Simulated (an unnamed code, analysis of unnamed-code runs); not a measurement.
# CaC2 (C2/m): vanadium_Ca, q = −1, part 2 of 2

One charge state (−1) of a substitutional impurity in CaC2 (C2/m), run in a cell of 24 host atoms with 1 Ca taken out and 1 V put in.

unnamed code; plane-wave PAW DFT, PBEsol; relaxation and single points of a defect supercell at fixed charge in a uniform background.

So far: Set-up; Geometry, PBEsol.

### 2. Geometry, PBEsol (continued)

Level of this step: plane-wave PAW DFT, PBEsol; relaxation of all atoms of a defect supercell at fixed charge in a uniform background (unnamed code).

Relaxation path:

```tsv
step	energy less that of the first step (eV)	largest force component (eV/Å)
1	0.0000	10.5831
2	-3.1908	2.0625
3	-4.0738	1.0220
4	-4.2932	1.0800
5	-4.4244	0.9035
6	-4.4741	0.4180
7	-4.5162	0.2080
8	-4.5186	0.1168
9	-4.5271	0.0260
10	-4.5275	0.0181
11	-4.5277	0.0131
12	-4.5277	0.0051
```

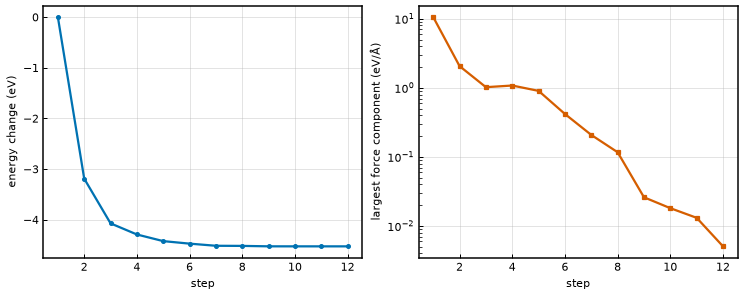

Energy and largest force along the relaxation.

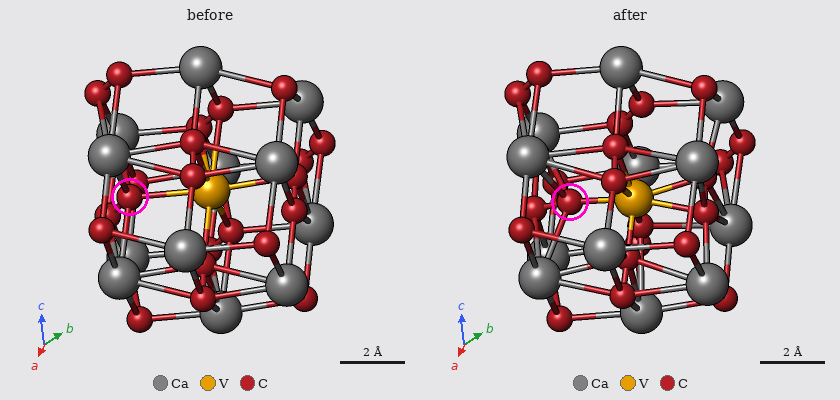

Before and after: the atoms that start within 5 Å of the centre. C12, which moves most, is ringed if it is among them.

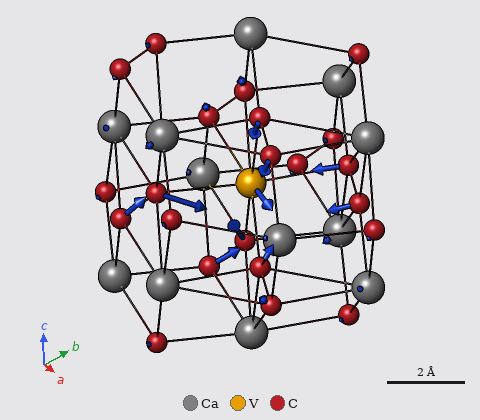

Displacements in the relaxation from the typed sites near the centre, exaggerated, the mean shift taken out; the longest in the cell stands for 0.63 Å.

The atoms that moved most (Å, from the sites as typed, ahead of the random displacement, the mean shift of all atoms taken out):

```tsv
atom	dx	dy	dz	length
C12	0.051	-0.572	0.258	0.630
C9	0.051	0.572	0.258	0.629
V2	-0.222	0.000	0.385	0.444
C16	0.257	0.051	0.284	0.386
C13	0.256	-0.050	0.283	0.385
C24	-0.178	-0.243	-0.227	0.377
C21	-0.177	0.242	-0.226	0.376
C20	-0.184	-0.187	-0.199	0.329
```

Final coordinates:

```xyz
24
Lattice="-2.1349 3.7777 7.0281 4.9359 0.0000 7.0312 7.0708 3.7777 0.0031" Properties=species:S:1:pos:R:3 pbc="T T T"
Ca    0.4854    1.8772    5.2787
V     3.8275    3.7672    5.6668
Ca    1.8267    3.7672   12.2252
Ca    5.4219    5.6562   12.3101
Ca    4.4257    1.8984    1.6609
Ca    8.1516    3.7668    1.7203
Ca    5.8235    3.7662    8.7309
Ca    9.3619    5.6358    8.6916
C     2.9533    2.4499    4.2178
C     6.5400    3.7665    3.8707
C     4.2842    3.7667   10.9395
C     7.8894    5.0836   11.2491
C     2.3024    1.8278    3.3239
C     5.6700    3.7672    2.9621
C     3.3942    3.7671   10.0532
C     7.2392    5.7070   10.3556
C     4.2854    2.0639    7.2318
C     7.9676    3.7670    7.3935
C     0.9750    3.7671    7.2888
C     4.2846    5.4691    7.2317
C     5.2385    2.1205    6.3751
C     8.9180    3.7670    6.5667
C     2.1081    3.7670    6.6635
C     5.2377    5.4126    6.3749
```

The largest force component ends at 0.0051 eV/Å, within the tolerance of 0.01 eV/Å. The energy fell by 4.53 eV, counted from the randomly displaced start.

Neighbours of V2 at the end:

```tsv
atom	distance (Å)
C23	1.987
C12	2.144
C9	2.145
C24	2.280
C21	2.281
C20	2.357
C17	2.358
C10	3.253
C14	3.273
C19	3.281
```

### 3. Single point on the relaxed structure

Defect states can disperse in a cell of this size, so the energy is taken again at a 2×2×2 shifted mesh, on the relaxed structure. This run also reports how far each state near the gap is spread.

The sampling is now a 2×2×2 shifted mesh.

Contents of qm1.point/input.yaml:

```yaml
crystal:
  checkpoint: "../qm1.relax_smeared.run"
  host: checkpoint
total_charge: -1
basis:
  ecutwfc: 420
  xc_grid: 2
hamiltonian:
  xc: pbesol
kpoints:
  mp_grid: { grid: [2, 2, 2], shift: [0.5, 0.5, 0.5] }
scf:
  occupations: { method: fermi_dirac, width: 0.01 }
  max_iter: 60
output:
  forces: true
  eigenvalues: true
  charged_corrections:
    epsilon: [[4.32, 0.0, -0.05], [0.0, 3.7, 0.0], [-0.05, 0.0, 4.23]]
    static_epsilon: [[8.89, 0.0, 0.78], [0.0, 9.15, 0.0], [0.78, 0.0, 9.66]]
    defect_position: [0.477047, 0.276335, 0.522953]
  eigenstates: { localisation: true }
  populations: true
  band_densities: [{ bands: [v1, v1] }, { bands: [c1, c1] }]
  write_density: true
  write_potential: true
  volumetric_format: npy
  elf: true
checkpoint:
  read: "../qm1.relax_smeared.run"
  write: "../qm1.point.run"
  compress: false
  write_wavefunctions: false
  write_every: 100000
```

Started as:

```
dft run input.yaml --threads 4 --pin off --max-ram 7536MiB --backend cpu --events-out ev --progress --plain --runs-dir out
```

Numbers of over 12 decimals in the logs are rounded to 6 here.

The program printed:

```text
[...]
crystal.checkpoint: the structure is that of <dir>, a `relax` run, at its step 12: its result, under pbesol at a charge of -1 e; 24 atoms read, 0 with a starting moment; crystal.structure_sha256 for this input is
[...]
Crystal: 24 atoms, lattice volume = 375.507 Å³
Basis set: ecut = 420 eV, 7349 PW (Γ), exchange–correlation on 120×120×108 points (8 copies of the dense FFT grid, shifted against one another)
Bands: 98, of which v1, the nominal top of the filled ones, is band 74 counted from 1 (73 counted from 0)
Symmetry: 1 space group operations
[...]
k-points: 4 of 8 (time reversal used)
[...]
Stability of the state it starts from, as read at its close in the unpolarized treatment: not read negative (Ritz values of 1 − χ₀K, real part plus size of imaginary part, from 1.1 to 1.6, by its mixing steps under no symmetry)
[...]
iter 1 solved again at ethr=2.46e-3 eV; its pass at ethr=3.10e-3 eV (dr2=3.64e0 eV) is discarded
[...]
SCF iter   9: F=-19377.314332 eV  HF=-19377.314332 eV  |F-HF|=1.90e-9  |Δ(HF+E_count)|=   6.22e-8  Δρ=5.23e-6  dr2=7.89e-8  ethr=6.76e-11  ⟨swp⟩=18.2  Hψ=3536  notcnv=0
SCF 1 converged in 9 iterations: F = -19377.314332 eV  dr2 = 7.89e-8
[...]
SCF converged after 9 iterations
Free energy (F): -19377.314332 eV
[...]
Internal energy: -19377.312674 eV  (E = F + TS)
E sigma→0 (E₀):  -19377.313503 eV
Entropy (-TS):   -0.001658 eV (-0.069 meV/atom)
Fermi energy:    6.894845 eV
[...]
--- Forces (eV/Å), atoms counted from 1 ---
  atom   1  Ca    -0.14641551     0.10740234     0.18224630
  atom   2  V     -0.49977075    -0.00890800     0.07573130
  [... 6 atoms left out ...]
  atom   9  C      0.25825963     0.30654491     0.30956686
  atom  10  C      0.10380202     0.01264892     0.01153270
  [... 1 atom left out ...]
  atom  12  C      0.23940839    -0.26686631     0.29555936
  [... 1 atom left out ...]
  atom  14  C     -0.08246133    -0.00798197    -0.17126839
  [... 2 atoms left out ...]
  atom  17  C     -0.02150046    -0.13397253     0.38902342
  [... 2 atoms left out ...]
  atom  20  C     -0.10099419     0.13235222     0.37234357
  atom  21  C      0.16290844     0.08301815    -0.38168721
  [... 1 atom left out ...]
  atom  23  C      0.38311459     0.00243393    -0.21469165
  atom  24  C      0.24789037    -0.06030194    -0.31004735
  max |Σ_I F_I| component: 5.78e-5 eV/Å
[...]
F Makov-Payne    = n/a  (the rows are of the electrons' constant alone; dft place-levels tells what screens the charge)
[...]
--- Band table (eV) ---
[...]
[... further k-points left out ...]
--- Löwdin populations: 24 sites ---
  site symbol       q [e]
     0     Ca      8.3836
     1      V     12.1817
  [... 6 atoms left out ...]
     8      C      4.4684
     9      C      4.6956
  [... 1 atom left out ...]
    11      C      4.4637
  [... 1 atom left out ...]
    13      C      4.6746
  [... 2 atoms left out ...]
    16      C      4.7141
  [... 2 atoms left out ...]
    19      C      4.7161
    20      C      4.6852
  [... 1 atom left out ...]
    22      C      4.4822
    23      C      4.6885
  spilling = 0.014044 (of n_electrons = 148.000000)
--- Band densities, each state counted as filled ---
  window                                       electrons  max residual (eV)  cut levels
  bands: [v1, v1]                               2.000000             1.9e-9           0
  bands: [c1, c1]                               2.000000             8.9e-6           0
```

The job ended after 9.1 s (4 threads of AMD EPYC 7R43, shared host; peak memory 1 GiB; 34 s of CPU time).

Reading the cycles: dr2 is the Hartree energy of the density residual (eV), the measure of convergence; HF is the Harris–Foulkes estimate of the energy, which meets the free energy F at convergence.

Under PBEsol at a 2×2×2 shifted mesh the largest force component on this structure is 0.50 eV/Å, so it isn't at rest in these settings.

States next to the filling edge at the first k-point, on the run's own zero (eigenstates.tsv). The participation number counts the atoms that a state is spread over, of 24; bands count from 0.

```tsv
spin	band	energy (eV)	occupation	participation	largest share on	share
both	68	4.205	2.00	16.8	C9	0.10
both	69	4.275	2.00	10.0	C14	0.21
both	70	4.398	2.00	10.6	C20	0.16
both	71	4.592	2.00	10.8	C10	0.15
both	72	6.133	2.00	8.6	V2	0.28
both	73	6.528	2.00	5.9	V2	0.37
both	74	6.931	0.05	3.3	V2	0.53
both	75	7.225	0.00	14.8	V2	0.11
both	76	7.789	0.00	12.2	V2	0.21
both	77	8.161	0.00	8.9	V2	0.29
both	78	8.448	0.00	12.8	V2	0.17
```

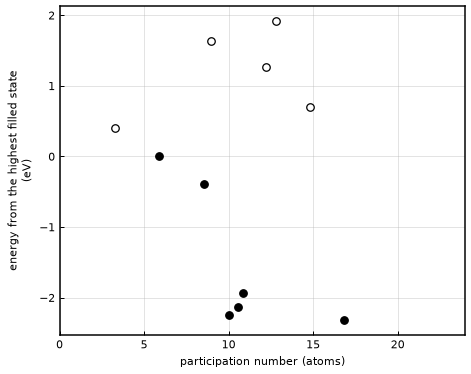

States next to the filling edge at the first k-point: energy against spread. Filled marks are occupied, open marks empty.

Under PBEsol at the first k-point of a 2×2×2 shifted mesh, the highest filled state is spread over 6 of 24 atoms, and the lowest empty one, 0.40 eV above it, is spread over 3 of 24 atoms.

Valence electrons by atom (Löwdin), nearest atoms first, with the excess over far atoms of the same element, which can also hold differences between inequivalent host sites (the log counts sites from 0):

```tsv
atom	distance from the centre (Å)	electrons	excess
V2	0.43	12.182	-
C12	2.01	4.464	-0.310
C9	2.03	4.468	-0.305
C24	2.29	4.688	-0.085
C21	2.31	4.685	-0.089
C23	2.37	4.482	-0.292
C20	2.58	4.716	-0.058
C17	2.60	4.714	-0.060
```

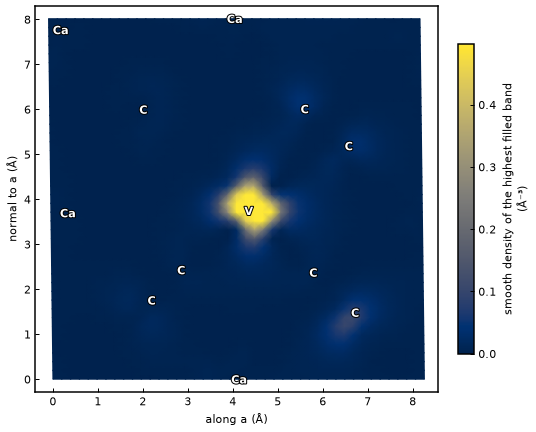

Smooth density of the highest filled band in the ac plane at fractional y = 0.276, through the centre, with atoms of Ca and V and C within 0.45 Å of it.

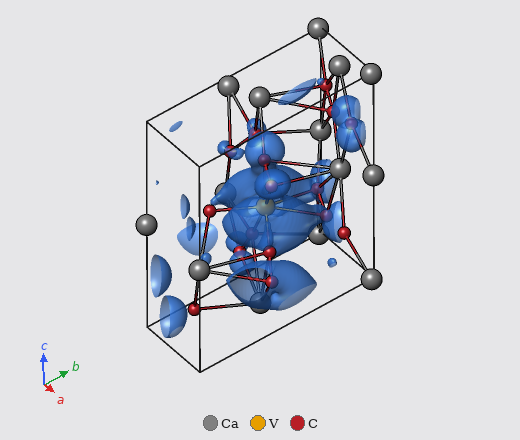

Surface of smooth density of the highest filled band = 0.0086 Å⁻³, which holds about 70 % of the integral of its size. Bonds to atoms that aren't drawn are left out.

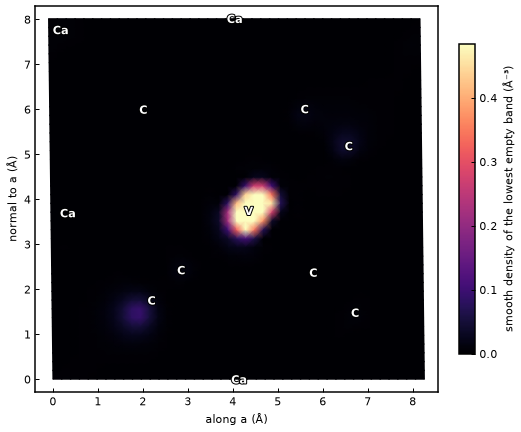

Smooth density of the lowest empty band in the ac plane at fractional y = 0.276, through the centre, with atoms of Ca and V and C within 0.45 Å of it.

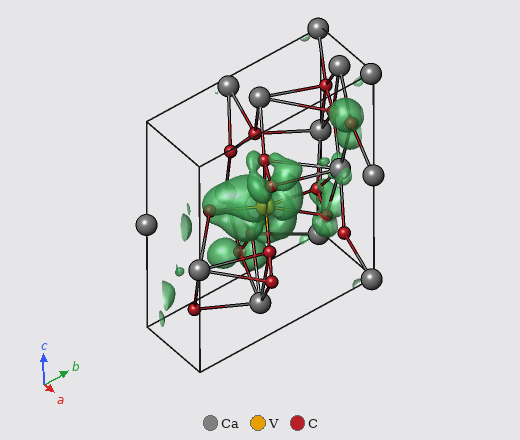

Surface of smooth density of the lowest empty band = 0.013 Å⁻³, which holds about 70 % of the integral of its size. Bonds to atoms that aren't drawn are left out.

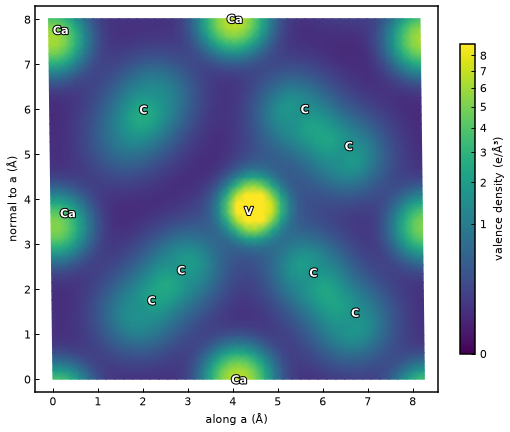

Valence density in the ac plane at fractional y = 0.276, through the centre, with atoms of Ca and V and C within 0.45 Å of it. It is the smooth field of the valence electrons, not physical close to the nuclei. The colour scale is stretched toward low values.

### 4. Outcome

| Property | Result |
| --- | --- |
| charge | −1 |
| total moment | none, the run has no spin polarisation |
| energy over the lowest state of this charge, uncorrected | 0.92 eV |
| energy gained in the first finished relaxation of this state as set up | 4.53 eV, from the randomly displaced start |
| largest displacement from the ideal sites | 0.63 Å |
| neighbours of V2 | C 1.99, C 2.14, C 2.14, C 2.28, C 2.28, C 2.36, C 2.36 Å |
| move of V2 off its site | 0.44 Å |
| highest filled state at the first k-point | spread over 6 of 24 atoms |
| lowest empty state at the first k-point | 0.40 eV above it, spread over 3 of 24 atoms |

At charge −1 the cell relaxes by 4.53 eV from its start (a figure that depends in part on that start) in its first finished relaxation; after the last one (PBEsol) atoms stand up to 0.63 Å from the ideal sites; at the first k-point the highest filled state is spread over 6 of 24 atoms and the lowest empty one lies 0.40 eV above it. Another run of this charge, with another spin or start, lies 0.92 eV lower under PBEsol at a 2×2×2 shifted mesh, so this is not the ground state. The energy fell by 4.528 eV from the randomly displaced start; against the sites as typed, C12 ends farthest off, by 0.63 Å, once the mean shift is taken out. Keep in mind: the images are only 7.6 Å apart; PBEsol makes the gap too small and tends to spread out bound carriers; force components of up to 0.50 eV/Å remain in a run at the final settings.

[Logs are printed without paths, hosts, clocks, repeated set-up lines and the standing remarks that a program may print on its own settings, such as how far it seeks lower states.]

[Hosts, paths, dates, database ids (printed as entryN), source tags and the programs' standing remarks are cut or masked in the printed files.]

[A defect's name tells the site on which it was built; relaxed atoms can leave that site.]

[For some hosts the program warned that the k-mesh of the response run may be too coarse for force constants and the static dielectric constant; such warnings are not shown here.]
